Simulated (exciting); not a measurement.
Consider RbMgF3, space group Pm-3m.

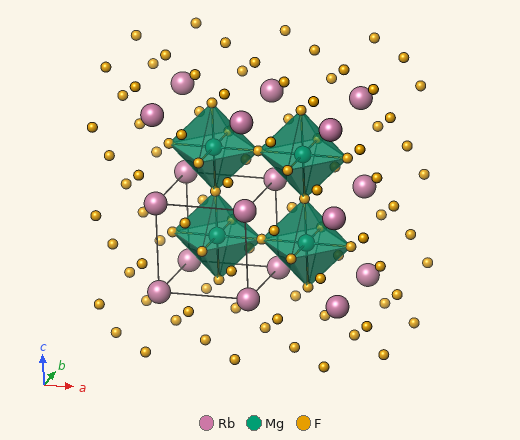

The structure (rubidium pink, magnesium teal, fluorine orange). 2×1×2 cells are drawn. Some periodic images of atoms are drawn too.

```xyz
5
Lattice="4.0569 0.0000 0.0000 0.0000 4.0569 0.0000 0.0000 0.0000 4.0569" Properties=species:S:1:pos:R:3 pbc="T T T"
Rb    0.0000    0.0000    0.0000
Mg    2.0285    2.0285    2.0285
F     2.0285    2.0285    0.0000
F     2.0285    0.0000    2.0285
F     0.0000    2.0285    2.0285
```

Absorber: atom 3, with 2 Mg at 2.03 Å (linear, site symmetry 4/mmm). Method: exciting, all-electron LAPW+lo, LDA, exchange and screened direct term (singlet BSE), 4×4×4 shifted k points, 30 conduction bands, |G+q| up to 3 bohr⁻¹, full RPA screening with nempty = 55, Lorentzian half width 0.45 eV.

Q: What does the F K spectrum look like, and is there a bound core exciton?

Bound core exciton? Yes on this mesh: the first bright state (over 5 % of the brightest) lies at -0.62 eV from the Kohn–Sham onset and at -1.01 eV from the lowest bare transition of its own mesh; weaker or dark states reach down to -1.73 eV. Maxima (height): 0.1 eV (1.00), 0.9 eV (0.94), 3.4 eV (0.44), 4.5 eV (0.34), 6.6 eV (0.20), 13.5 eV (0.18) and 19.2 eV (0.16).

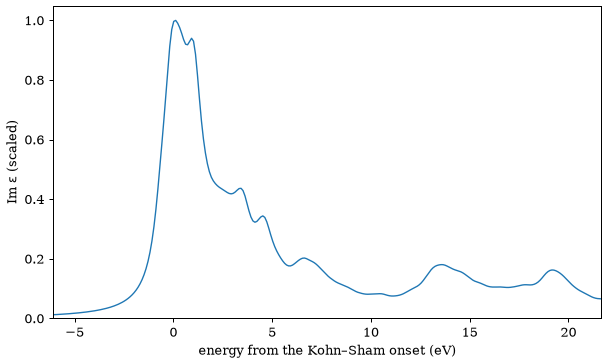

Energy from the Kohn–Sham onset, core level to the lowest empty state found on the meshes used; Im ε in relative units.

With 64 k points the binding energies are rough, and fine structure above the first lines is partly noise of the mesh. Exchange and the short-range direct term aren't converged in the kernel cutoff. The zero comes from the unshifted 4×4×4 ground-state mesh; it is exact only where the band minimum lies on that mesh. The Kohn–Sham onset, 654 eV, is no photon energy: the scale needs a rigid shift. No quasiparticle correction widens the gap or stretches the bands. Vibrations and energy-dependent lifetimes are left out. The structure is a Materials Project entry, computed there, and may be a hypothetical form.

What the underlying runs cost (exciting, LDA, LAPW, RbMgF3, 5 atoms, k-mesh 4×4×4), all on 2 MPI ranks of Intel Xeon at 2.50GHz (Skylake/Cascade Lake), shared host:

| run | empty bands | wall time |
| --- | --- | --- |
| SCF | – | 1.8 min |
| core-level BSE | 30 | 61 min |

Each time is that of one step. Some steps read the files of earlier runs, which need not all be listed here.

[Banner, clock and machine lines of the logs are left out without a mark of their own.]

[Logs are printed without paths, hosts, clocks, repeated set-up lines and the standing remarks that a program may print on its own settings, such as how far it seeks lower states.]

[Hosts, paths, dates, database ids (printed as entryN), source tags and the programs' standing remarks are cut or masked in the printed files.]
